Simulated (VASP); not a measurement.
# A VASP study of Te2Pt (Moncheite) (PBE + D3(BJ)): structure first, properties next, part 2 of 2

Aim: relax Te2Pt (Moncheite) with PBE + D3(BJ), compute its properties on that cell and hold them against experiment. The start is a cell from a database of measured crystal structures.

VASP 6.6.1, plane waves and PAW; the level of theory is named at each step.

So far. Step 6 (Vibrations at Γ (PBE + D3(BJ))): The three acoustic modes come out at zero, and all others are real. By the characters of their eigenvectors the optical modes sort into (cm⁻¹) Raman active: Eg 105, A1g 154; infrared active: A2u 162, Eu 171. With a centre of inversion no mode is active in both. Step 7 (Core levels (PBE + D3(BJ))): Atoms of one element give levels within 0.1 eV of each other. The relaxed cell has a = 4.046, c = 5.124 Å (conventional setting).

The database entry behind the starting cell differs from later determinations by our own check (about 0.4 % short, ideal inner coordinate), so it need not match the best structure at ambient conditions.

## Step 8: Bands along the symmetry lines (PBE + D3(BJ) + SOC)

This step: PBE with D3(BJ), spin-orbit coupling; plane waves and PAW (Te, Pt) (VASP 6.6.1).

The mesh alone shows little of the dispersion and can miss band extrema, so KPOINTS_OPT adds a path through the symmetry points after the self-consistent cycle. Spin-orbit coupling needs spinors and the noncollinear program, where each band holds one electron.

Input file INCAR:

```
SYSTEM = Te2Pt
PREC = Accurate
ENCUT = 400
EDIFF = 1E-06
NELM = 100
ISMEAR = 0
SIGMA = 0.05
LREAL = .FALSE.
ALGO = Normal
GGA = PE
IVDW = 12
LNONCOLLINEAR = .TRUE.
MAGMOM = 0 0 0 0 0 0 0 0 0
NBANDS = 34
GGA_COMPAT = .FALSE.
LASPH = .TRUE.
LSORBIT = .TRUE.
LMAXMIX = 4
LORBIT = 11
LWAVE = .FALSE.
LCHARG = .FALSE.
KPAR = 2
```

Input file POSCAR:

```
Te2Pt
1.0
    4.0457316313      0.0000000000      0.0000000000
   -2.0228658157      3.5037063697      0.0000000000
    0.0000000000      0.0000000000      5.1244101219
Te Pt
2 1
Direct
    0.3333333333      0.6666666667      0.2653140221
    0.6666666667      0.3333333333      0.7346859779
    0.0000000000      0.0000000000      0.0000000000
```

Input file KPOINTS:

```
Automatic mesh
0
Gamma
5 5 3
0 0 0
```

Input file KPOINTS_OPT:

```
Line mode
16
Line-mode
Reciprocal
  0.00000000   0.00000000   0.00000000 GAMMA
  0.50000000   0.00000000   0.00000000 M

  0.50000000   0.00000000   0.00000000 M
  0.33333333   0.33333333   0.00000000 K

  0.33333333   0.33333333   0.00000000 K
  0.00000000   0.00000000   0.00000000 GAMMA

  0.00000000   0.00000000   0.00000000 GAMMA
  0.00000000   0.00000000   0.50000000 A

  0.00000000   0.00000000   0.50000000 A
  0.50000000   0.00000000   0.50000000 L

  0.50000000   0.00000000   0.50000000 L
  0.33333333   0.33333333   0.50000000 H

  0.33333333   0.33333333   0.50000000 H
  0.00000000   0.00000000   0.50000000 A

  0.50000000   0.00000000   0.50000000 L
  0.50000000   0.00000000   0.00000000 M

  0.33333333   0.33333333   0.00000000 K
  0.33333333   0.33333333   0.50000000 H
```

The projector-augmented-wave data sets are Te and Pt (PBE family, release 64).

The run is started by

```bash
> mpirun -np 2 vasp_ncl
```

Run time: 70 s. Hardware: 2 MPI ranks of AMD EPYC 9R45, shared host; peak memory 0.56 GiB; 2.3 min of CPU time.

LASPH is switched on together with spin-orbit coupling, so the change from the scalar run holds both.

Numbers from this step:

| Property | Result |
| --- | --- |
| SCF cycles | 15 |
| bands | 34 |
| irreducible k-points | 12 |
| free energy (TOTEN) | -15.74 eV |
| energy at zero smearing | -15.74 eV |
| Fermi energy | 8.783 eV |
| pressure | 0.4141 GPa |

On-site spin-orbit energy by atom:

| atom | on-site spin-orbit energy (eV) |
| --- | --- |
| Te1 | -0.195 |
| Te2 | -0.195 |
| Pt3 | -0.675 |

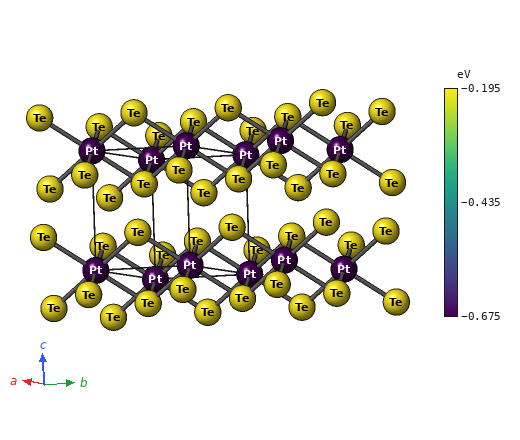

Atoms coloured by on-site spin-orbit energy. 1×2×1 cells are drawn. Some periodic images of atoms are drawn too.

Electronic bands along the path, in eV, zero at the Fermi level; # counts the bands kept:

| point | #15 | #16 | #17 | #18 | #19 | #20 | #21 | #22 |
| --- | --- | --- | --- | --- | --- | --- | --- | --- |
| Γ | -0.03 | -0.03 | 0.83 | 0.83 | 0.94 | 0.94 | 1.76 | 1.76 |
| M | -3.08 | -3.08 | -2.65 | -2.65 | 0.18 | 0.18 | 2.66 | 2.66 |
| K | -1.82 | -1.82 | -1.64 | -1.64 | -0.14 | -0.14 | -0.06 | -0.06 |
| Γ | -0.03 | -0.03 | 0.83 | 0.83 | 0.94 | 0.94 | 1.76 | 1.76 |
| A | -1.30 | -1.30 | -0.89 | -0.89 | 2.16 | 2.16 | 2.41 | 2.41 |
| L | -2.35 | -2.35 | -0.57 | -0.57 | 0.33 | 0.33 | 1.44 | 1.44 |
| H | -2.57 | -2.57 | -2.39 | -2.39 | 2.53 | 2.53 | 2.80 | 2.80 |
| A | -1.30 | -1.30 | -0.89 | -0.89 | 2.16 | 2.16 | 2.41 | 2.41 |
| jump to L | -2.35 | -2.35 | -0.57 | -0.57 | 0.33 | 0.33 | 1.44 | 1.44 |
| M | -3.08 | -3.08 | -2.65 | -2.65 | 0.18 | 0.18 | 2.66 | 2.66 |
| jump to K | -1.82 | -1.82 | -1.64 | -1.64 | -0.14 | -0.14 | -0.06 | -0.06 |
| H | -2.57 | -2.57 | -2.39 | -2.39 | 2.53 | 2.53 | 2.80 | 2.80 |

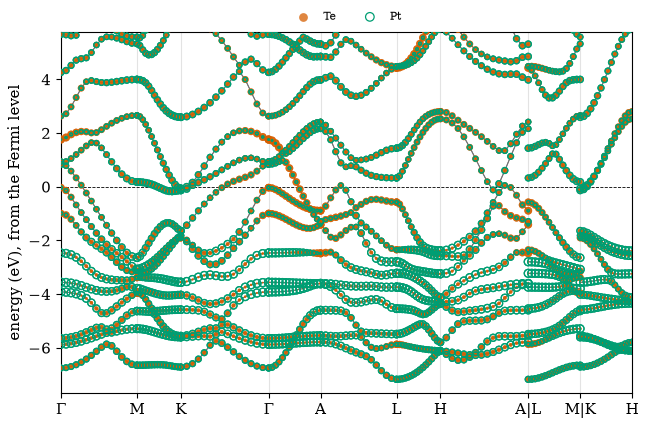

Electronic bands along the path; dots are coloured as in the legend, and their area grows with the weight.

At these settings, which differ from those of the relaxation, the cell is under a pressure of 0.4 GPa.

## Step 9: What came out

```
relaxed volume                            : 24.21 Å³/atom
relaxed conventional cell a, b, c         : 4.046, 4.046, 5.124 Å; angles 90.0, 90.0, 120.0°
space group after relaxing, within 0.02 Å : P-3m1 (No. 164)
band gap                                  : none, a metal
DOS at the Fermi level                    : 1.01 states/eV/cell
highest zone-centre mode                  : 171 cm⁻¹
shallowest level of the frozen cores      : Te1 4d, 37.5 eV deep
band gap (PBE + D3(BJ) + SOC)             : none, a metal
```

**Reading.** With PBE + D3(BJ), Te2Pt (Moncheite) relaxes to 24.21 Å³/atom in space group P-3m1 (held by the symmetry of the run) and comes out as a metal. Against the listed cell the volume lies +0.3 % (a +0.9 %, c -1.5 %). Bands along the symmetry lines (PBE + D3(BJ)): Of the bands kept, 3 cross the Fermi level on this path. Vibrations at Γ (PBE + D3(BJ)): The highest mode in this list at Γ, 170.9 cm⁻¹, has its largest share on Pt (57 % of the kinetic energy). Bands along the symmetry lines (PBE + D3(BJ) + SOC): Of the bands kept, 6 cross the Fermi level on this path (spinor bands, one electron each). LASPH was switched on together with spin-orbit coupling, so shifts put down to the coupling hold both changes. The k-sampling is coarse for a metal, so the Fermi level, pressures and the shape of the cell carry errors. Modes at Γ alone can't show that the crystal is stable at other wave vectors. No search among competing phases was made, and a listed structure need not be the one stable at ambient conditions. All values are for a static lattice at zero temperature.

Computed beside measured:

| quantity | measured | PBE with D3(BJ) |
| --- | --- | --- |
| lattice constant a (Å) | 4.025 | 4.046 (+0.5 %) |
| lattice constant c (Å) | 5.224 | 5.124 (-1.9 %) |
| Raman mode, Eg (cm⁻¹) | 110 | 105 (-4.9 %) |
| Raman mode, A1g (cm⁻¹) | 157 | 154 (-1.8 %) |

Measured values from arxiv:2312.15371 (2024) and arxiv:1607.03643 (2016).

Verdict: The lattice constant a is off by +0.5 %: good agreement. The lattice constant c is off by -1.9 %: fair agreement. The Raman mode is off by -4.9 %: fair agreement. The Raman mode is off by -1.8 %: good agreement. The grades are ours: good and fair within 0.7 and 1.5 % for the lattice constant a, 0.8 and 2 % for the lattice constant c and 3 and 7 % for the Raman mode. For lattice constants and Raman mode the calculation has a static lattice, without zero-point motion or thermal expansion (measured at up to 300 K).

[Lines on the potential files, build, host, timing and source positions are cut from VASP's logs without a mark.]

[Logs are printed without paths, hosts, clocks, repeated set-up lines and the standing remarks that a program may print on its own settings, such as how far it seeks lower states.]

[Hosts, paths, dates, database ids (printed as entryN), source tags and the programs' standing remarks are cut or masked in the printed files.]

[A measured line is paired with the nearest computed mode of its activity, which favours agreement.]

[In band tables of VASP the shares of atoms and orbitals are scaled to a sum of 1 inside the atoms' spheres.]
